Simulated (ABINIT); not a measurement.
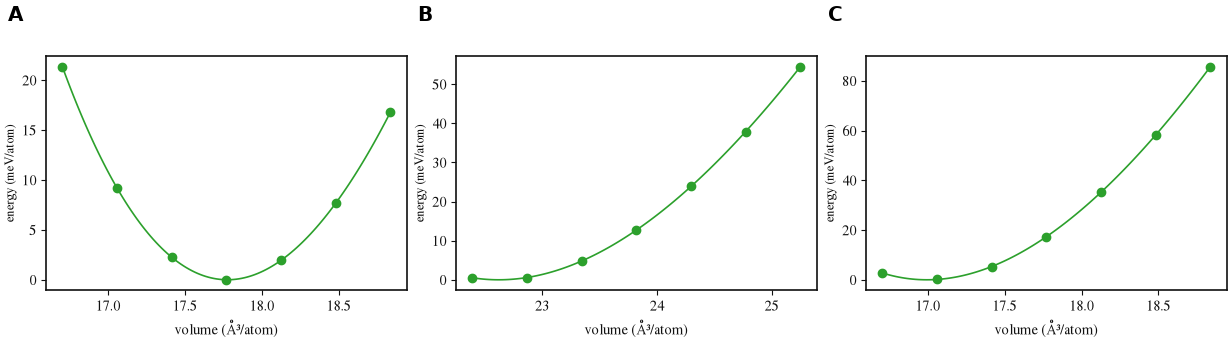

Each panel shows the energy against volume for one of these solids: Au, P6_3/mmc (No. 194); InAs, Fm-3m (No. 225); SnO, P4/nmm (No. 129).

Method: plane-wave DFT, no spin polarisation; energies at scaled volumes of the given cell, shape and fractions fixed, counted from the fit's minimum, third-order Birch-Murnaghan fit (ABINIT 10.8.3). Level: PBEsol.

> Match the panels to the solids.

A is SnO (energy from 0.00 meV/atom to 21.34 meV/atom, V0 17.78 Å³/atom, B0 94.5 GPa); B is InAs (energy from 0.52 meV/atom to 54.49 meV/atom, V0 22.62 Å³/atom, B0 70.8 GPa); C is Au (energy from 0.14 meV/atom to 85.66 meV/atom, V0 16.99 Å³/atom, B0 172 GPa).

For Au, limits of the calculation: pressures at fixed basis lie under the slope of the energies; spin-orbit coupling left out, heavy elements; shape and atomic fractions are frozen while scaling, which makes layered, chain and framework solids too stiff.

For InAs, limits of the calculation: pressures at fixed basis lie under the slope of the energies.

For SnO, limits of the calculation: pressures at fixed basis lie under the slope of the energies; shape and atomic fractions are frozen while scaling, which makes layered, chain and framework solids too stiff.

Cost: 3 timed runs behind this (PBEsol equation of state; inputs of 2 to 4 atoms) took 4.3 to 26 min of wall time each, on one thread of various Arm Neoverse and Intel Xeon processors. Launch command: `abinit run.abi > log 2>&1`. The hosts were shared with other jobs.
